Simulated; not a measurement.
## Where H_O puts its levels in the gap of Al2O3 (R-3c)

Aim: at which Fermi levels does H_O in Al2O3 (R-3c) change its charge? The model is a cell of 80 host atoms with 1 O taken out and 1 H put in.

Calculated with an electronic-structure code; place-levels on PBE runs: charge-transition levels and formation energies with image-charge correction and potential alignment at the atomic sites; PAW set soft_1.

The experiments to compare with:

For Al2O3, alpha (corundum) (high-purity reference sample), “Multi-petahertz electron interference in Cr:Al2O3 solid-state material” (2018, pmc:5906618) quotes earlier work: band gap (optical band gap of host from absorption) 8.7 eV [literature value quoted for a high-purity sample; optical absorption edge, temperature …].

## Step 1: The starting structure

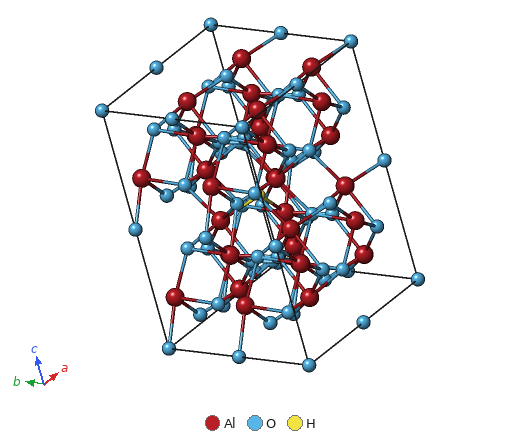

The cell as given, slightly off an axis (aluminium red, oxygen blue, hydrogen yellow). Bonds to atoms that aren't drawn are left out. Some periodic images of atoms are drawn too.

The cell holds 80 atoms: 32 Al, 47 O and 1 H. Cell: a = 10.361 Å, b = 10.361 Å, c = 10.361 Å, α = 55.3°, β = 55.3°, γ = 55.3°. It derives from Al2O3 (space group R-3c). Nearest the centre at fractional (0.625, 0.278, 0.472): H49 at 0.00 Å, Al2 at 1.87 Å, Al41 at 1.87 Å, Al53 at 1.99 Å, Al54 at 1.99 Å, O16 at 2.55 Å, O80 at 2.55 Å, O18 at 2.65 Å.

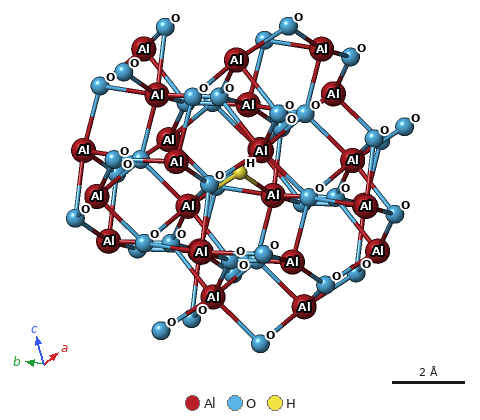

The atoms within 5 Å of the centre.

Known beforehand: the electronic dielectric constant, (3.29, 3.29, 3.26), and the static one, (9.66, 9.66, 11.75), from a response run on this crystal (DFPT, PBEsol) at that run's own cell.

The cell's shortest repeat is 9.6 Å.

## Step 2: The runs of each charge state

A transition level is the Fermi level at which two charge states cost the same, so each charge needs its own total energy, at its own relaxed structure.

Each atom starts 0.05 Å or so off its site in a random direction: a symmetric start keeps its symmetry, and would miss off-centre moves and Jahn–Teller distortions. Forces are taken at the zone centre alone. The cell holds 1 electron more than the neutral one, with a uniform background that keeps it neutral on the whole.

The sampling was tested on the host first: at the k-points planned (1x1x1 Gamma-centred) its energy lies 0.006 eV an atom from the dense-mesh value, under the bound of 0.02 eV set for this test; that bounds the host's error, not the defect's.

One state's input; the others differ in charge, spin, start and seed, and in occupations where the table says so.

File qm1.relax_smeared/input.yaml:

```yaml
crystal:
  lattice:
    - [4.80788353, 2.77583285, 8.7484142]
    - [-4.80788353, 2.77583285, 8.7484142]
    - [0.0, -5.5516657, 8.7484142]
  atoms:
    - { symbol: Al, position: [0.32394385, 0.32394385, 0.32394385] }
    - { symbol: Al, position: [0.42605615, 0.42605615, 0.42605615] }
[... 8 atom lines left out ...]
    - { symbol: Al, position: [0.32394385, 0.32394385, 0.82394385] }
[... 4 atom lines left out ...]
    - { symbol: O, position: [0.47192543, 0.125, 0.77807457] }
[... 1 atom line left out ...]
    - { symbol: O, position: [0.375, 0.22192543, 0.52807457] }
[... 1 atom line left out ...]
    - { symbol: O, position: [0.27807457, 0.47192543, 0.625] }
[... 5 atom lines left out ...]
    - { symbol: O, position: [0.47192543, 0.625, 0.27807457] }
[... 14 atom lines left out ...]
    - { symbol: Al, position: [0.82394385, 0.32394385, 0.32394385] }
[... 3 atom lines left out ...]
    - { symbol: O, position: [0.72192543, 0.02807457, 0.375] }
    - { symbol: O, position: [0.97192543, 0.125, 0.27807457] }
    - { symbol: O, position: [0.52807457, 0.375, 0.22192543] }
[... 1 atom line left out ...]
    - { symbol: H, position: [0.625, 0.27807457, 0.47192543] }
    - { symbol: O, position: [0.77807457, 0.47192543, 0.125] }
[... 2 atom lines left out ...]
    - { symbol: Al, position: [0.57394385, 0.07394385, 0.57394385] }
    - { symbol: Al, position: [0.67605615, 0.17605615, 0.67605615] }
[... 2 atom lines left out ...]
    - { symbol: O, position: [0.52807457, 0.375, 0.72192543] }
    - { symbol: O, position: [0.875, 0.22192543, 0.52807457] }
[... 3 atom lines left out ...]
    - { symbol: Al, position: [0.92605615, 0.92605615, 0.42605615] }
[... 2 atom lines left out ...]
    - { symbol: O, position: [0.72192543, 0.52807457, 0.375] }
[... 7 atom lines left out ...]
    - { symbol: Al, position: [0.57394385, 0.57394385, 0.57394385] }
[... 6 atom lines left out ...]
    - { symbol: O, position: [0.77807457, 0.97192543, 0.625] }
  host:
    repeats: [2, 2, 2]
    atoms:
      - { symbol: Al, position: [0.64788771, 0.64788771, 0.64788771] }
      - { symbol: Al, position: [0.85211229, 0.85211229, 0.85211229] }
      # ... 8 more atoms of the perfect host
total_charge: -1
basis:
  ecutwfc: 420
  xc_grid: 2
hamiltonian:
  xc: pbe
  pseudopotentials: { kind: paw, paw: { folder: soft_1 } }
kpoints:
  mp_grid: { grid: [1, 1, 1] }
scf:
  occupations: { method: fermi_dirac, width: 0.01 }
  max_iter: 60
output:
  forces: true
  charged_corrections:
    epsilon: [3.29, 3.29, 3.26]
    static_epsilon: [9.66, 9.66, 11.75]
    defect_position: [0.625, 0.278075, 0.471925]
relax:
  f_tol: 0.01
  max_steps: 80
  random_displacement: { amplitude: 0.05, seed: 3377 }
checkpoint:
  write: "../qm1.relax_smeared.run"
  compress: false
  write_wavefunctions: true
  write_every: 100000
```

Run with:

```
dft run input.yaml --threads 4 --pin off --max-ram 7536MiB --backend cpu --events-out ev --progress --plain --runs-dir out
```

The run of this state that the levels use, under PBE:

File qm1.point/input.yaml:

```yaml
crystal:
  checkpoint: "../qm1.relax_smeared.run"
  host: checkpoint
total_charge: -1
basis:
  ecutwfc: 420
  xc_grid: 2
hamiltonian:
  xc: pbe
  pseudopotentials: { kind: paw, paw: { folder: soft_1 } }
kpoints:
  mp_grid: { grid: [1, 1, 1] }
scf:
  occupations: { method: fermi_dirac, width: 0.01 }
  max_iter: 60
output:
  forces: true
  eigenvalues: true
  charged_corrections:
    epsilon: [3.29, 3.29, 3.26]
    static_epsilon: [9.66, 9.66, 11.75]
    defect_position: [0.625, 0.278075, 0.471925]
  eigenstates: { localisation: true }
  populations: true
  band_densities: [{ bands: [v1, v1] }, { bands: [c1, c1] }]
  write_density: true
  write_potential: true
  volumetric_format: npy
checkpoint:
  read: "../qm1.relax_smeared.run"
  write: "../qm1.point.run"
  compress: false
  write_wavefunctions: false
  write_every: 100000
```

Relaxations under PBE at the zone centre alone; times on 4 threads of Arm Neoverse N1, shared host:

```csv
charge,moment (μB),occupations,outcome,steps,largest displacement against the far atoms (Å),time
−1,0,fermi-dirac,converged,13,0.64,1.8 min
+1,0,fermi-dirac,converged,6,0.12,54 s
```

Single points under PBE at the zone centre alone; times on 4 threads of Arm Neoverse N1, shared host:

```csv
charge,moment (μB),occupations,outcome,time
−1,0,fermi-dirac,converged,8.6 s
+1,0,fermi-dirac,converged,9.6 s
```

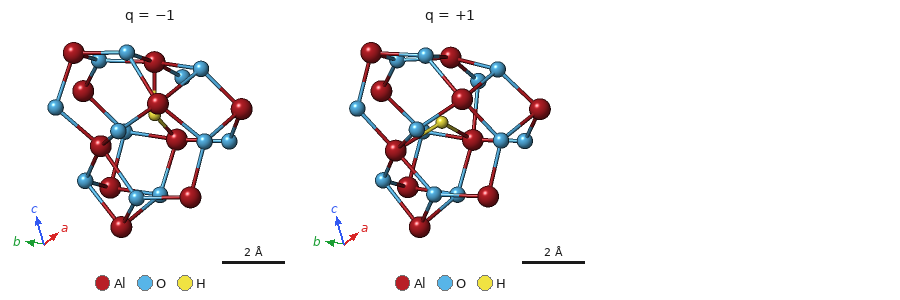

The structures near the centre after relaxation with PBE, by charge.

Distances (Å) from H49 to the nearest atoms after relaxation with PBE:

| charge | moment (μB) | 1. | 2. | 3. | 4. | 5. | 6. |
| --- | --- | --- | --- | --- | --- | --- | --- |
| −1 | 0 | Al 1.55 | Al 1.70 | O 2.21 | Al 2.37 | O 2.38 | Al 2.39 |
| +1 | 0 | Al 1.93 | Al 1.93 | Al 2.18 | Al 2.19 | O 2.59 | O 2.59 |

## Step 3: Levels against the band edges, PBE

A charged cell interacts with its images and the background, and its potential has another zero than the host's. place-levels removes the first by a point-charge model, screened by the static dielectric constant since the ions have relaxed around the charge, and the second by comparing potentials at atoms far from the defect.

The host is a run of the defect-free crystal in the same cutoffs, grids and k-points, so that basis and sampling errors cancel in part in the differences. The host is run in a cell of 10 atoms on a matching mesh. Its band edges are searched through the zone by a band path, so the gap is smaller than, or equal to, that on the mesh. Chemical potentials are energies per atom of O (O2 molecule) and H (H2 molecule), run with the same functional and cutoff.

File levels.point.yaml:

```yaml
host:
  run: host.point.run
states: [qm1.point.run, qp1.point.run]
geometry_from:
  qm1.point.run: qm1.relax_smeared.run
  qp1.point.run: qp1.relax_smeared.run
  host.point.run: host.relax.run
chemical_potentials:
  O:
    energy: -564.975157
    dataset: <sha256 of the dataset>
  H:
    energy: -15.871965
    dataset: "<sha256 of the dataset>"
epsilon: [3.29, 3.29, 3.26]
static_epsilon: [9.66, 9.66, 11.75]
vertical:
  - { from: qm1.point.run, to: qm1.point_neutral.run }
  - { from: qp1.point.run, to: qp1.point_neutral.run }
```

Run with:

```
dft place-levels levels.point.yaml -- --threads 4 --pin off --max-ram 7536MiB
```

Numbers of over 12 decimals in the logs are rounded to 6 here.

What it wrote:

```text
[... repeated set-up lines and file paths are left out, and long positions are rounded to six places ...]
(+1/-1) 5.653 eV above the valence edge, 0.197 eV under the conduction edge
formation energy of charge +1: +2.229 eV with the Fermi level at the valence edge
formation energy of charge -1: +13.536 eV with the Fermi level at the valence edge
vertical -1 to 0: no energy, since no alignment is typed
  the change from vertical[0].from (qm1.point.run) to vertical[0].to (qm1.point_neutral.run): by its potential at epsilon [3.29, 3.29, 3.26] it stands at 0.528 0.275 0.490, with an rms radius of about 1.9 Å (1.2 1.0 1.0 Å across the planes of the cell's [...]
vertical +1 to 0: no energy, since no alignment is typed
  the change from vertical[1].from (qp1.point.run) to vertical[1].to (qp1.point_neutral.run): by its potential at epsilon [3.29, 3.29, 3.26] it stands at 0.124 0.910 0.840, with an rms radius of about 5.7 Å (3.4 3.3 3.3 Å across the planes of the cell's [...]
  edges by pbe, gap 5.851 eV; the host is sampled to repeats of 9.62 Å
  the defect's cells are sampled to repeats of 9.62 Å, like sampling
  charge +1: -44012.8144 eV with its correction of +0.114 eV, at epsilon [9.66, 9.66, 11.75], aligned at sites: -0.1128 eV, mean over 29 atomic sites at or beyond 4.81 Å from the host's site at [0.6250, 0.2782, 0.4718] by the defect at [0.6250, 0.2781, [...]
  charge -1: -43986.8297 eV with its correction of +0.302 eV, at epsilon [9.66, 9.66, 11.75], aligned at sites: -0.0745 eV, mean over 29 atomic sites at or beyond 4.81 Å from the host's site at [0.6250, 0.2782, 0.4718] by the defect at [0.6250, 0.2781, [...]
  of states[1] (qp1.point.run): it parts from the run at its places by a charge that spreads by about 3.4 Å along one vector (1.4 Å or more is wide), by its potential at epsilon [3.29, 3.29, 3.26], taken for that of held ions (one typed too small widens it), [...]
  of states[0] (qm1.point.run): its only k-point is the zone centre, where a defect's energies can be off by tenths of an eV or more: see "From the zone centre to a mesh" in the quickstart; [...]
  of vertical[0].from (qm1.point.run): its only k-point is the zone centre, where a defect's energies can be off by tenths of an eV or more: see "From the zone centre to a mesh" in the quickstart; [...]
  of vertical[0].to (qm1.point_neutral.run): its only k-point is the zone centre, where a defect's energies can be off by tenths of an eV or more: see "From the zone centre to a mesh" in the quickstart; [...]
  of vertical[1].from (qp1.point.run): its only k-point is the zone centre, where a defect's energies can be off by tenths of an eV or more: see "From the zone centre to a mesh" in the quickstart; [...]
  of vertical[1].to (qp1.point_neutral.run): its only k-point is the zone centre, where a defect's energies can be off by tenths of an eV or more: see "From the zone centre to a mesh" in the quickstart
```

Wall time 0.52 s (4 threads of Arm Neoverse N1, shared host).

Levels between the charges placed, in eV above the valence top:

|  | gap (eV) | (+1/−1) |
| --- | --- | --- |
| PBE | 5.85 | 5.65 |

Corrections by state:

```
charge  moment (μB)  image terms and alignment (eV)  band filling (eV)                                ε used  over the lowest of its charge, as the program ranks them, band filling apart (eV)
    +1          0.0                           0.114                  -  principal values (9.66, 9.66, 11.75)                                                                              0.000
    −1          0.0                           0.302                  -  principal values (9.66, 9.66, 11.75)                                                                              0.000
```

The charged structures listed were also run neutral, and place-levels reads from each pair, by the potential or the spins, how wide the charge is by which they differ; that can be the carrier of either run.

| charge | rms radius (Å) | spread where it is widest against the cell (Å) | wide from (Å) | reading |
| --- | --- | --- | --- | --- |
| +1 | 5.7 | 3.38 | 1.37 | wide |
| −1 | 1.9 | 1.22 | 1.37 | narrow |

The neutral runs of these pairs need not share the spin of the lowest neutral state, and very wide values only mean spread over the cell.

From the program's caveats on the states, each cut to its opening words:

- charge +1: it parts from the run at its places by a charge that spreads by about 3.4 Å along one vector (1.4 Å or more is wide), by its potential at epsilon [3.29, 3.29, [...]
- charge +1, −1: its only k-point is the zone centre, where a defect's energies can be off by tenths of an eV or more
- charge −1: its displacements don't fall off away from the defect: farther atoms stand 0.027 Å off the host's places

Chemical potentials of the elements' reference phases, run alike. Formation energies (elemental references), with the Fermi level at the valence top and at the conduction bottom (gap 5.85 eV):

| charge | at valence top (eV) | at conduction bottom (eV) | correction included (eV) |
| --- | --- | --- | --- |
| +1 | 2.23 | 8.08 | 0.11 |
| −1 | 13.54 | 7.69 | 0.30 |

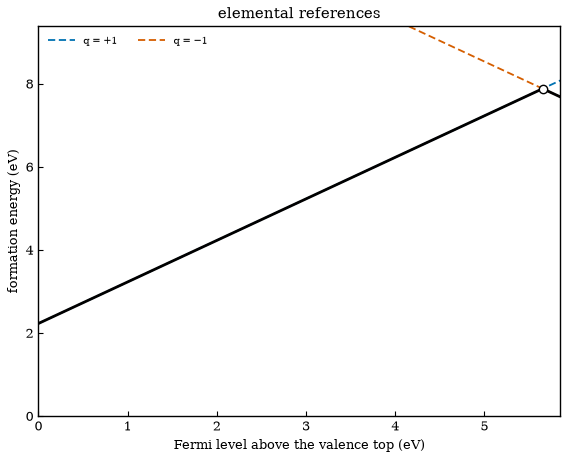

Formation energy against Fermi level; the thick line follows the lowest charge state and circles mark the transition levels.

The charge transition levels (eV, zero at the valence-band top of the host):

```csv
,conduction bottom,valence top
H_O,5.85,0.00
```

|  | level | energy (eV) |
| --- | --- | --- |
| H_O | (+1/−1) | 5.65 |

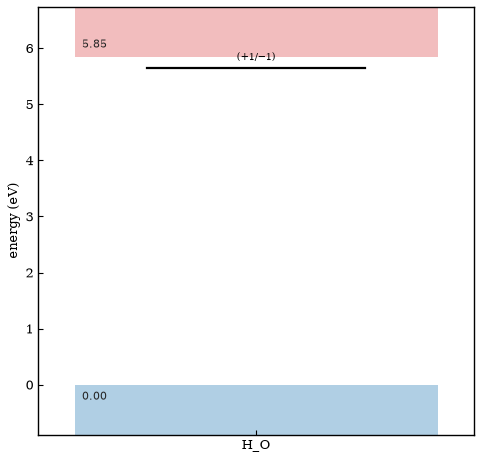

Charge transition levels. Shaded: valence and conduction bands.

## Step 4: Summary of results

```yaml
gap_of_the_host: 5.85 eV (PBE)
level_plus_1_minus_1: 5.65 eV above the valence top
lowest_of_the_charges_placed_just_above_the_valence_top_0p02_ev: +1
lowest_of_the_charges_placed_just_below_the_conduction_bottom_0p02_ev: −1
lowest_formation_energy_at_mid_gap_of_the_charges_run_elemental_references: 5.15 eV
```

In words: Of the charges placed (−1 and +1), the lowest changes at 5.65 eV (+1/−1) above the valence top, in a gap of 5.85 eV. Charge 0 is missing from the list. Charges above +1 and below −1 were not placed, so these runs say nothing of levels that involve them. States placed: +1 at 0 μB; −1 at 0 μB. Other spin states or structures, where not listed, weren't placed. H is taken at its element; compounds, which aren't counted here, bound the chemical potentials and would shift these formation energies. What this leaves open: sampling at the zone centre alone can move energies of charged and open-shell states by tenths of an eV or more in cells of this size; PBE makes the gap too small and tends to spread out bound carriers; where a gas molecule sets a chemical potential or the host's formation energy, its binding is uncorrected.

Computed beside measured:

| quantity | measured | PBE |
| --- | --- | --- |
| band gap (least gap of the host; the measured gap is an optical one, which needn't be the least gap) (eV) | 8.7 | 5.85 (-2.85 eV) |

Measured values from pmc:5906618 (2018).

Verdict: The band gap is off by -2.85 eV: a clear miss. Local and semilocal functionals usually give gaps below the measured ones. An optical gap can lie under the band gap by the exciton's binding. Zero-point and thermal motion shift the measured gap.

[Logs are printed without paths, hosts, clocks, repeated set-up lines and the standing remarks that a program may print on its own settings, such as how far it seeks lower states.]

[Hosts, paths, dates, database ids (printed as entryN), source tags and the programs' standing remarks are cut or masked in the printed files.]

[Where a table of states has a column of steps, it counts the stored structures, which are thinned; the runs took as many ionic steps or more.]

[A defect's name tells the site on which it was built; relaxed atoms can leave that site.]

[For some hosts the program warned that the k-mesh of the response run may be too coarse for force constants and the static dielectric constant; such warnings are not shown here.]
